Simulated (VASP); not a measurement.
**Run report: CuO, geometry relaxation (part 1 of 4)**

- system: CuO (C2/c, 4 atoms in the cell)
- method: Kohn-Sham DFT of a periodic cell, PBE, DFT+U, VASP PAW PBE potentials, recommended, spin-polarised (VASP 6.6.1)

The structure derives from an entry of the Crystallography Open Database.

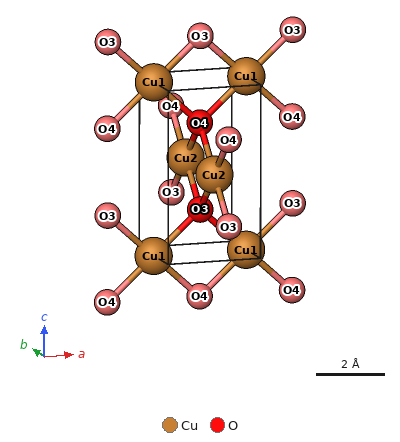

*The structure as given in the input (ball-and-stick view of the cell of the calculation, seen slightly off an axis; neighbours outside the cell are drawn fainter; atoms are numbered from 1 in the order of the input).*

Near neighbours in the crystal (not all of them lie inside the picture): Cu has 4 O at 1.96 Å; O has 4 Cu at 1.96 Å.

### INCAR
```
SYSTEM = CuO
PREC     = Accurate       ! precision mode
ENCUT    = 600            ! plane-wave cutoff, eV
EDIFF    = 1E-7           ! SCF threshold, eV
ISMEAR   = 0              ! smearing method
SIGMA    = 0.03           ! smearing width, eV
LREAL    = .False.        ! projectors in reciprocal space
LASPH    = .True.         ! aspherical terms in the spheres
NELM     = 150            ! most SCF steps
ALGO     = Normal         ! electronic algorithm
ISIF     = 3              ! what is computed and relaxed
LWAVE    = .False.        ! write WAVECAR
LCHARG   = .False.        ! write CHGCAR
ISPIN    = 2              ! spin polarisation
MAGMOM   = 1 1 0 0        ! initial moments
LORBIT   = 11             ! projections on sites
LMAXMIX  = 4              ! l up to which the mixer works
LDAU     = .True.         ! DFT+U
LDAUTYPE = 2            
LDAUL    = 2 -1           ! shell
LDAUU    = 4 0            ! U, eV
LDAUJ    = 0 0          
LDAUPRINT= 1            
GGA      = PE             ! functional
IBRION   = 2              ! ionic algorithm
NSW      = 90             ! ionic steps
EDIFFG   = -0.005         ! ionic threshold
AMIX     = 0.2          
BMIX     = 1E-4         
AMIX_MAG = 0.8          
BMIX_MAG = 1E-4         
KPAR     = 2
```

### KPOINTS
```
Automatic mesh
0
Gamma
  10 10 6
  0 0 0
```

### POSCAR
```
CuO                                     
1.0
    2.1393730847     -1.9840263778      0.1638526216
    2.1393730847      1.9840263778      0.1638526216
   -0.4251954923      0.0000000000      5.1828251211
  Cu              O             
     2     2
Direct
     0.0000000000000000    0.5000000000000000    0.0000000000000000
     0.5000000000000000    0.0000000000000000    0.5000000000000000
     0.5020315179689244    0.4979684820310757    0.2500000000000000
     0.4979684820310756    0.5020315179689244    0.7500000000000000
```

Hardware: 2 threads of Intel Xeon (Granite Rapids), 144 GiB of memory available, shared host.

Launch command:
```bash
cat potpaw_PBE.64/Cu/POTCAR potpaw_PBE.64/O/POTCAR > POTCAR
mpirun -np 2 vasp_std > vasp.out
```

### OSZICAR
```
N       E                     dE             d eps       ncg     rms          rms(c)
DAV:   1     0.326396965059E+03    0.32640E+03   -0.18500E+04 15504   0.271E+03
DAV:   2     0.263669722478E+02   -0.30003E+03   -0.28159E+03 15562   0.451E+02
DAV:   3    -0.194590049625E+02   -0.45826E+02   -0.43265E+02 19078   0.196E+02
DAV:   4    -0.213919419987E+02   -0.19329E+01   -0.19202E+01 19156   0.416E+01
DAV:   5    -0.214348418879E+02   -0.42900E-01   -0.42882E-01 18640   0.557E+00    0.163E+01
DAV:   6    -0.171694302159E+02    0.42654E+01   -0.11118E+01 22926   0.954E+01    0.562E+00
DAV:   7    -0.172453183683E+02   -0.75888E-01   -0.42127E+00 24364   0.366E+01    0.348E+00
DAV:   8    -0.172281922327E+02    0.17126E-01   -0.53273E-01 23244   0.277E+01    0.218E+00
DAV:   9    -0.172393194207E+02   -0.11127E-01   -0.55732E-02 25184   0.103E+01    0.104E+00
DAV:  10    -0.172490660019E+02   -0.97466E-02   -0.38097E-02 26592   0.674E+00    0.445E-01
DAV:  11    -0.172494546926E+02   -0.38869E-03   -0.12566E-02 24834   0.374E+00    0.141E-01
DAV:  12    -0.172499160718E+02   -0.46138E-03   -0.45664E-03 24924   0.124E+00    0.159E-01
DAV:  13    -0.172497541402E+02    0.16193E-03   -0.48833E-04 21994   0.252E-01    0.117E-01
DAV:  14    -0.172496796323E+02    0.74508E-04   -0.85397E-04 25646   0.709E-01    0.262E-02
DAV:  15    -0.172497034669E+02   -0.23835E-04   -0.13872E-04 23794   0.163E-01    0.168E-02
DAV:  16    -0.172497041112E+02   -0.64431E-06   -0.45719E-06 25606   0.436E-02    0.862E-03
DAV:  17    -0.172497035782E+02    0.53296E-06   -0.22532E-06 22736   0.192E-02    0.231E-03
DAV:  18    -0.172497035727E+02    0.55734E-08   -0.38911E-07 17558   0.199E-02
   1 F= -.17249704E+02 E0= -.17249627E+02  d E =-.172497E+02  mag=     1.9665
       N       E                     dE             d eps       ncg     rms          rms(c)
DAV:   1    -0.172499999939E+02   -0.29642E-03   -0.13550E-02 16164   0.108E+00    0.118E-01
DAV:   2    -0.172499484514E+02    0.51543E-04   -0.30539E-04 22600   0.322E-01    0.944E-02
DAV:   3    -0.172498128842E+02    0.13557E-03   -0.47216E-05 24546   0.262E-01    0.222E-02
DAV:   4    -0.172498102854E+02    0.25988E-05   -0.16300E-05 23344   0.762E-02    0.675E-03
DAV:   5    -0.172498116397E+02   -0.13543E-05   -0.14279E-06 23408   0.537E-02    0.365E-03
DAV:   6    -0.172498119395E+02   -0.29973E-06   -0.27078E-07 13008   0.272E-02    0.228E-03
DAV:   7    -0.172498121183E+02   -0.17879E-06   -0.16348E-07 10746   0.153E-02    0.116E-03
DAV:   8    -0.172498121985E+02   -0.80233E-07   -0.19374E-07 10866   0.857E-03
   2 F= -.17249812E+02 E0= -.17249735E+02  d E =-.108626E-03  mag=     1.9664
       N       E                     dE             d eps       ncg     rms          rms(c)
DAV:   1    -0.172517717938E+02   -0.19597E-02   -0.12173E-01 16152   0.323E+00    0.352E-01
DAV:   2    -0.172513066604E+02    0.46513E-03   -0.27375E-03 22496   0.962E-01    0.283E-01
DAV:   3    -0.172500848407E+02    0.12218E-02   -0.42159E-04 24514   0.783E-01    0.654E-02
DAV:   4    -0.172500626784E+02    0.22162E-04   -0.14475E-04 23230   0.230E-01    0.198E-02
DAV:   5    -0.172500748572E+02   -0.12179E-04   -0.12073E-05 23518   0.155E-01    0.111E-02
DAV:   6    -0.172500777090E+02   -0.28518E-05   -0.42097E-06 27158   0.843E-02    0.686E-03
DAV:   7    -0.172500789055E+02   -0.11965E-05   -0.11105E-06 23240   0.486E-02    0.388E-03
DAV:   8    -0.172500794847E+02   -0.57918E-06   -0.30687E-07 13378   0.162E-02    0.195E-03
DAV:   9    -0.172500796257E+02   -0.14103E-06   -0.12665E-07 10390   0.150E-02    0.580E-04
DAV:  10    -0.172500796534E+02   -0.27695E-07   -0.11461E-07  9448   0.415E-03
   3 F= -.17250080E+02 E0= -.17249999E+02  d E =-.376081E-03  mag=     1.9659
       N       E                     dE             d eps       ncg     rms          rms(c)
DAV:   1    -0.172569208921E+02   -0.68413E-02   -0.48492E-01 16260   0.646E+00    0.704E-01
DAV:   2    -0.172550608763E+02    0.18600E-02   -0.10912E-02 22466   0.193E+00    0.565E-01
DAV:   3    -0.172502217612E+02    0.48391E-02   -0.16239E-03 24506   0.154E+00    0.135E-01
DAV:   4    -0.172501076340E+02    0.11413E-03   -0.57728E-04 23362   0.481E-01    0.390E-02
DAV:   5    -0.172501560659E+02   -0.48432E-04   -0.48144E-05 23354   0.293E-01    0.226E-02
DAV:   6    -0.172501676522E+02   -0.11586E-04   -0.17166E-05 27076   0.181E-01    0.139E-02
DAV:   7    -0.172501717354E+02   -0.40832E-05   -0.47656E-06 24502   0.929E-02    0.830E-03
DAV:   8    -0.172501743485E+02   -0.26131E-05   -0.17335E-06 24472   0.352E-02    0.402E-03
DAV:   9    -0.172501749261E+02   -0.57758E-06   -0.39693E-07 17396   0.289E-02    0.120E-03
DAV:  10    -0.172501749899E+02   -0.63834E-07   -0.20199E-07 10562   0.563E-03
   4 F= -.17250175E+02 E0= -.17250089E+02  d E =-.471417E-03  mag=     1.9648
       N       E                     dE             d eps       ncg     rms          rms(c)
DAV:   1    -0.172510724819E+02   -0.89756E-03   -0.62103E-02 16294   0.233E+00    0.252E-01
DAV:   2    -0.172508381216E+02    0.23436E-03   -0.14439E-03 22384   0.723E-01    0.202E-01
DAV:   3    -0.172502346179E+02    0.60350E-03   -0.18679E-04 24470   0.525E-01    0.565E-02
DAV:   4    -0.172502043995E+02    0.30218E-04   -0.78885E-05 23482   0.182E-01    0.143E-02
DAV:   5    -0.172502108459E+02   -0.64465E-05   -0.68422E-06 22902   0.112E-01    0.806E-03
DAV:   6    -0.172502123849E+02   -0.15390E-05   -0.22693E-06 27176   0.639E-02    0.495E-03
DAV:   7    -0.172502128644E+02   -0.47955E-06   -0.67333E-07 20908   0.389E-02    0.277E-03
DAV:   8    -0.172502130548E+02   -0.19035E-06   -0.19538E-07 11116   0.130E-02    0.139E-03
DAV:   9    -0.172502131123E+02   -0.57570E-07   -0.64877E-08  8416   0.110E-02
   5 F= -.17250213E+02 E0= -.17250129E+02  d E =-.509540E-03  mag=     1.9652
       N       E                     dE             d eps       ncg     rms          rms(c)
DAV:   1    -0.172502872584E+02   -0.74204E-04   -0.16928E-03 22072   0.478E-01    0.474E-02
DAV:   2    -0.172502713248E+02    0.15934E-04   -0.40127E-05 20256   0.170E-01    0.337E-02
DAV:   3    -0.172502585239E+02    0.12801E-04   -0.12200E-05 24814   0.854E-02    0.176E-02
DAV:   4    -0.172502539684E+02    0.45555E-05   -0.44729E-06 24688   0.732E-02    0.499E-03
DAV:   5    -0.172502539449E+02    0.23469E-07   -0.98826E-07 22522   0.339E-02
   6 F= -.17250254E+02 E0= -.17250169E+02  d E =-.408326E-04  mag=     1.9651
       N       E                     dE             d eps       ncg     rms          rms(c)
DAV:   1    -0.172506683381E+02   -0.41437E-03   -0.15204E-02 22038   0.143E+00    0.142E-01
DAV:   2    -0.172505253360E+02    0.14300E-03   -0.35729E-04 20200   0.506E-01    0.101E-01
DAV:   3    -0.172504113054E+02    0.11403E-03   -0.10780E-04 24846   0.249E-01    0.523E-02
DAV:   4    -0.172503716421E+02    0.39663E-04   -0.39132E-05 24690   0.215E-01    0.150E-02
DAV:   5    -0.172503708597E+02    0.78243E-06   -0.92657E-06 24908   0.102E-01    0.458E-03
DAV:   6    -0.172503713400E+02   -0.48033E-06   -0.25712E-06 21756   0.192E-02    0.354E-03
DAV:   7    -0.172503713397E+02    0.30514E-09   -0.40997E-07 15764   0.296E-02
   7 F= -.17250371E+02 E0= -.17250287E+02  d E =-.158227E-03  mag=     1.9651
       N       E                     dE             d eps       ncg     rms          rms(c)
DAV:   1    -0.172517626327E+02   -0.13913E-02   -0.60600E-02 22068   0.286E+00    0.283E-01
DAV:   2    -0.172511945084E+02    0.56812E-03   -0.14329E-03 20168   0.103E+00    0.201E-01
DAV:   3    -0.172507447107E+02    0.44980E-03   -0.42026E-04 24746   0.501E-01    0.105E-01
DAV:   4    -0.172505839423E+02    0.16077E-03   -0.16277E-04 24760   0.443E-01    0.301E-02
DAV:   5    -0.172505811293E+02    0.28129E-05   -0.37104E-05 24844   0.208E-01    0.949E-03
DAV:   6    -0.172505828171E+02   -0.16877E-05   -0.11516E-05 22110   0.399E-02    0.712E-03
DAV:   7    -0.172505828572E+02   -0.40171E-07   -0.19709E-06 24776   0.598E-02    0.421E-03
DAV:   8    -0.172505836904E+02   -0.83316E-06   -0.58491E-07 20322   0.230E-02    0.142E-03
DAV:   9    -0.172505837937E+02   -0.10331E-06   -0.14069E-07 10102   0.581E-03    0.675E-04
DAV:  10    -0.172505838303E+02   -0.36599E-07   -0.50541E-08  8744   0.416E-03
   8 F= -.17250584E+02 E0= -.17250499E+02  d E =-.370718E-03  mag=     1.9651
       N       E                     dE             d eps       ncg     rms          rms(c)
DAV:   1    -0.172555819342E+02   -0.49981E-02   -0.24154E-01 22072   0.571E+00    0.563E-01
DAV:   2    -0.172533333467E+02    0.22486E-02   -0.56779E-03 20068   0.204E+00    0.401E-01
DAV:   3    -0.172515405665E+02    0.17928E-02   -0.16777E-03 24852   0.996E-01    0.209E-01
DAV:   4    -0.172509048154E+02    0.63575E-03   -0.63281E-04 24734   0.872E-01    0.601E-02
DAV:   5    -0.172508905174E+02    0.14298E-04   -0.14752E-04 24944   0.414E-01    0.185E-02
DAV:   6    -0.172508973578E+02   -0.68404E-05   -0.44609E-05 22078   0.786E-02    0.143E-02
DAV:   7    -0.172508975489E+02   -0.19118E-06   -0.80139E-06 25394   0.120E-01    0.836E-03
DAV:   8    -0.172509005384E+02   -0.29894E-05   -0.26121E-06 24162   0.455E-02    0.285E-03
DAV:   9    -0.172509008482E+02   -0.30985E-06   -0.31218E-07 13380   0.108E-02    0.128E-03
DAV:  10    -0.172509009647E+02   -0.11654E-06   -0.20874E-07 10938   0.806E-03    0.730E-04
DAV:  11    -0.172509009981E+02   -0.33359E-07   -0.31165E-08  8330   0.347E-03
   9 F= -.17250901E+02 E0= -.17250815E+02  d E =-.687886E-03  mag=     1.9650
       N       E                     dE             d eps       ncg     rms          rms(c)
DAV:   1    -0.172695850877E+02   -0.18684E-01   -0.95781E-01 22048   0.114E+01    0.112E+00
DAV:   2    -0.172608102506E+02    0.87748E-02   -0.22311E-02 20010   0.405E+00    0.798E-01
DAV:   3    -0.172537257129E+02    0.70845E-02   -0.64963E-03 25002   0.196E+00    0.417E-01
DAV:   4    -0.172512048508E+02    0.25209E-02   -0.24759E-03 24814   0.172E+00    0.121E-01
DAV:   5    -0.172511432735E+02    0.61577E-04   -0.58803E-04 25166   0.831E-01    0.368E-02
DAV:   6    -0.172511707342E+02   -0.27461E-04   -0.17898E-04 22114   0.158E-01    0.289E-02
DAV:   7    -0.172511714907E+02   -0.75657E-06   -0.33323E-05 25802   0.244E-01    0.167E-02
DAV:   8    -0.172511829384E+02   -0.11448E-04   -0.10631E-05 24250   0.920E-02    0.575E-03
DAV:   9    -0.172511840522E+02   -0.11138E-05   -0.19618E-06 24316   0.219E-02    0.256E-03
DAV:  10    -0.172511843847E+02   -0.33255E-06   -0.13885E-07 10662   0.166E-02    0.140E-03
DAV:  11    -0.172511844951E+02   -0.11033E-06   -0.75260E-08  9214   0.745E-03    0.546E-04
DAV:  12    -0.172511845293E+02   -0.34186E-07   -0.48678E-08  8592   0.602E-03
  10 F= -.17251185E+02 E0= -.17251098E+02  d E =-.971417E-03  mag=     1.9648
       N       E                     dE             d eps       ncg     rms          rms(c)
DAV:   1    -0.172537142323E+02   -0.25297E-02   -0.15022E-01 17206   0.356E+00    0.398E-01
DAV:   2    -0.172530832114E+02    0.63102E-03   -0.29386E-03 22228   0.962E-01    0.319E-01
DAV:   3    -0.172515399743E+02    0.15432E-02   -0.62404E-04 24792   0.945E-01    0.624E-02
DAV:   4    -0.172515456481E+02   -0.56739E-05   -0.17691E-04 23208   0.274E-01    0.210E-02
DAV:   5    -0.172515592424E+02   -0.13594E-04   -0.19923E-05 25274   0.217E-01    0.981E-03
DAV:   6    -0.172515610435E+02   -0.18012E-05   -0.50735E-06 21796   0.309E-02    0.762E-03
DAV:   7    -0.172515627105E+02   -0.16670E-05   -0.10148E-06 22310   0.517E-02    0.436E-03
DAV:   8    -0.172515633598E+02   -0.64924E-06   -0.44203E-07 15640   0.200E-02    0.197E-03
DAV:   9    -0.172515634896E+02   -0.12983E-06   -0.21873E-07 12966   0.162E-02    0.928E-04
DAV:  10    -0.172515635042E+02   -0.14601E-07   -0.12036E-07 10112   0.407E-03
  11 F= -.17251564E+02 E0= -.17251477E+02  d E =-.378975E-03  mag=     1.9649
       N       E                     dE             d eps       ncg     rms          rms(c)
DAV:   1    -0.172718645081E+02   -0.20301E-01   -0.13588E+00 17170   0.107E+01    0.120E+00
DAV:   2    -0.172661053488E+02    0.57592E-02   -0.26619E-02 22308   0.287E+00    0.959E-01
DAV:   3    -0.172522341346E+02    0.13871E-01   -0.56738E-03 24862   0.281E+00    0.196E-01
DAV:   4    -0.172522203081E+02    0.13827E-04   -0.16137E-03 23228   0.879E-01    0.622E-02
DAV:   5    -0.172523353313E+02   -0.11502E-03   -0.17928E-04 24760   0.610E-01    0.300E-02
DAV:   6    -0.172523518801E+02   -0.16549E-04   -0.46305E-05 22776   0.117E-01    0.226E-02
DAV:   7    -0.172523611862E+02   -0.93061E-05   -0.60330E-06 23994   0.114E-01    0.155E-02
DAV:   8    -0.172523716549E+02   -0.10469E-04   -0.64748E-06 24808   0.709E-02    0.616E-03
DAV:   9    -0.172523729183E+02   -0.12634E-05   -0.18342E-06 23992   0.488E-02    0.294E-03
DAV:  10    -0.172523730491E+02   -0.13078E-06   -0.46872E-07 16290   0.114E-02    0.165E-03
DAV:  11    -0.172523731552E+02   -0.10614E-06   -0.51749E-08  9660   0.887E-03    0.746E-04
DAV:  12    -0.172523732139E+02   -0.58682E-07   -0.22046E-08  9188   0.107E-02
  12 F= -.17252373E+02 E0= -.17252290E+02  d E =-.118868E-02  mag=     1.9653
       N       E                     dE             d eps       ncg     rms          rms(c)
DAV:   1    -0.173321765470E+02   -0.79803E-01   -0.55052E+00 17194   0.216E+01    0.242E+00
DAV:   2    -0.173082566099E+02    0.23920E-01   -0.11087E-01 22364   0.587E+00    0.193E+00
DAV:   3    -0.172533735773E+02    0.54883E-01   -0.22515E-02 25088   0.537E+00    0.470E-01
DAV:   4    -0.172520919512E+02    0.12816E-02   -0.67755E-03 23130   0.195E+00    0.126E-01
DAV:   5    -0.172524959095E+02   -0.40396E-03   -0.85280E-04 24162   0.114E+00    0.627E-02
DAV:   6    -0.172525629210E+02   -0.67012E-04   -0.19844E-04 23448   0.321E-01    0.455E-02
DAV:   7    -0.172525872203E+02   -0.24299E-04   -0.28711E-05 24026   0.208E-01    0.348E-02
DAV:   8    -0.172526381562E+02   -0.50936E-04   -0.35749E-05 25694   0.171E-01    0.135E-02
DAV:   9    -0.172526435283E+02   -0.53721E-05   -0.83165E-06 25724   0.960E-02    0.628E-03
DAV:  10    -0.172526442323E+02   -0.70403E-06   -0.22685E-06 23446   0.261E-02    0.342E-03
DAV:  11    -0.172526446785E+02   -0.44619E-06   -0.15676E-07 11712   0.175E-02    0.154E-03
DAV:  12    -0.172526449242E+02   -0.24566E-06   -0.10689E-07 10966   0.224E-02    0.530E-04
DAV:  13    -0.172526449475E+02   -0.23379E-07   -0.17513E-07 11814   0.453E-03
  13 F= -.17252645E+02 E0= -.17252567E+02  d E =-.146042E-02  mag=     1.9663
       N       E                     dE             d eps       ncg     rms          rms(c)
DAV:   1    -0.172613453890E+02   -0.87005E-02   -0.58728E-01 17312   0.721E+00    0.796E-01
DAV:   2    -0.172587063721E+02    0.26390E-02   -0.13755E-02 21126   0.234E+00    0.629E-01
DAV:   3    -0.172533140293E+02    0.53923E-02   -0.19384E-03 24892   0.145E+00    0.228E-01
DAV:   4    -0.172526884611E+02    0.62557E-03   -0.79973E-04 23438   0.643E-01    0.528E-02
DAV:   5    -0.172527278952E+02   -0.39434E-04   -0.24241E-04 24330   0.523E-01    0.227E-02
DAV:   6    -0.172527337631E+02   -0.58680E-05   -0.31813E-05 23052   0.123E-01    0.161E-02
DAV:   7    -0.172527427235E+02   -0.89604E-05   -0.94306E-06 26820   0.129E-01    0.939E-03
DAV:   8    -0.172527445349E+02   -0.18113E-05   -0.23966E-06 23942   0.531E-02    0.447E-03
DAV:   9    -0.172527454614E+02   -0.92653E-06   -0.12154E-06 24564   0.304E-02    0.192E-03
DAV:  10    -0.172527454641E+02   -0.27330E-08   -0.10599E-07  9404   0.100E-02
  14 F= -.17252745E+02 E0= -.17252666E+02  d E =-.156093E-02  mag=     1.9659
       N       E                     dE             d eps       ncg     rms          rms(c)
DAV:   1    -0.172528162307E+02   -0.70769E-04   -0.53451E-03 17298   0.682E-01    0.755E-02
DAV:   2    -0.172527923040E+02    0.23927E-04   -0.11773E-04 21646   0.208E-01    0.598E-02
```

The PBE+U cell relaxation behind this (4 atoms in its input) took 17 min of wall time on 2 MPI ranks of Intel Xeon 6975P-C (Granite Rapids). The machine was shared with other jobs, which can slow a run.
